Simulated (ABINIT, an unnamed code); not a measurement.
Two runs on Ba2SrTeO6 (R-3).

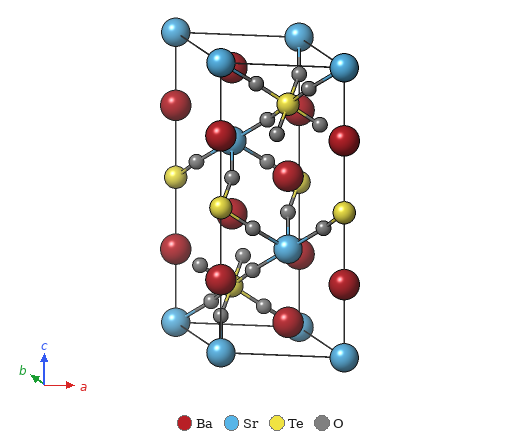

The structure (barium red, strontium blue, tellurium yellow, oxygen grey). Bonds to atoms that aren't drawn are left out. Some periodic images of atoms are drawn too.

```cif
data_structure
_symmetry_space_group_name_H-M 'P 1'
_symmetry_Int_Tables_number 1
_cell_length_a 6.1184
_cell_length_b 6.1184
_cell_length_c 6.1184
_cell_angle_alpha 60.764
_cell_angle_beta 60.764
_cell_angle_gamma 60.764
_cell_volume 164.75
loop_
_atom_site_label
_atom_site_type_symbol
_atom_site_fract_x
_atom_site_fract_y
_atom_site_fract_z
_atom_site_occupancy
Ba1 Ba 0.25206 0.25206 0.25206 1
Ba2 Ba 0.74794 0.74794 0.74794 1
Sr3 Sr 0.00000 0.00000 0.00000 1
Te4 Te 0.50000 0.50000 0.50000 1
O5 O 0.32844 0.71751 0.22634 1
O6 O 0.71751 0.22634 0.32844 1
O7 O 0.22634 0.32844 0.71751 1
O8 O 0.67156 0.28249 0.77366 1
O9 O 0.77366 0.67156 0.28249 1
O10 O 0.28249 0.77366 0.67156 1
```

The cell and positions are those that the Materials Project relaxed with its own functionals (PBE, PBE+U or r2SCAN), kept fixed. Spin-orbit coupling is left out unless a run names it.

The first (ABINIT, G0W0 on LDA, norm-conserving files, 2×2×2 mesh, 222 bands, screening to 141.5 eV, Godby-Needs plasmon pole) moved the gap on the mesh from 2.94 eV to 5.00 eV.

Q: What gap does the second give (ABINIT, G0W0 on LDA, norm-conserving files, 2×2×2 mesh, 478 bands, screening to 217.7 eV, Godby-Needs plasmon pole)?

4.96 eV, that is −0.04 eV from the first. More bands and a higher cutoff deepen the correlation part, unequally for the two edges.

In the G0W0 run levels were corrected at 2 k points alone, so a gap called «on the mesh» is the least over those, and an edge elsewhere would be missed.

The 2×2×2 mesh is coarse for this cell, which bears on the long-range parts of exchange and screening.

Measured cost of this study's runs, whether or not they are used above (ABINIT, LDA, Ba2SrTeO6, 10 atoms, cutoff 42 Ha), all on 4 MPI ranks of Intel Xeon Platinum 8259CL at 2.50GHz (Skylake/Cascade Lake), shared host:

| run | k-mesh | bands | screening cutoff | frequencies | wall time |
| --- | --- | --- | --- | --- | --- |
| SCF | 4×4×4 | – | – | – | 7.8 min |
| states at fixed density | 2×2×2 | 524 | – | – | 26 min |
| screening | 2×2×2 | 222 | 5.2 Ha | plasmon pole | 9.3 min |
| G0W0 self-energy | 2×2×2 | 222 | 5.2 Ha | plasmon pole | 2.3 min |
| screening | 2×2×2 | 478 | 8 Ha | plasmon pole | 28 min |
| G0W0 self-energy | 2×2×2 | 478 | 8 Ha | plasmon pole | 13 min |

Each time is that of one step. Some steps read the files of earlier runs, which need not all be listed here.

[Paths, hosts, dates, memory and timing lines, banners, echoed tables and standing remarks are left out of the program output.]

[Logs are printed without paths, hosts, clocks, repeated set-up lines and the standing remarks that a program may print on its own settings, such as how far it seeks lower states.]

[Runs of the session that timed out or met a known fault of the program may be left out.]

[Hosts, paths, dates, database ids (printed as entryN), source tags and the programs' standing remarks are cut or masked in the printed files.]

[G0W0 gaps are taken among the corrected bands and points alone; a level outside them can change the order at an edge.]

[Where the unnamed code stands beside ABINIT at settings called matched, ABINIT's density can come from a denser mesh and the files from another edition; pairs whose starting gaps differed by over 0.03 eV were left out, so agreement reads better than it is.]
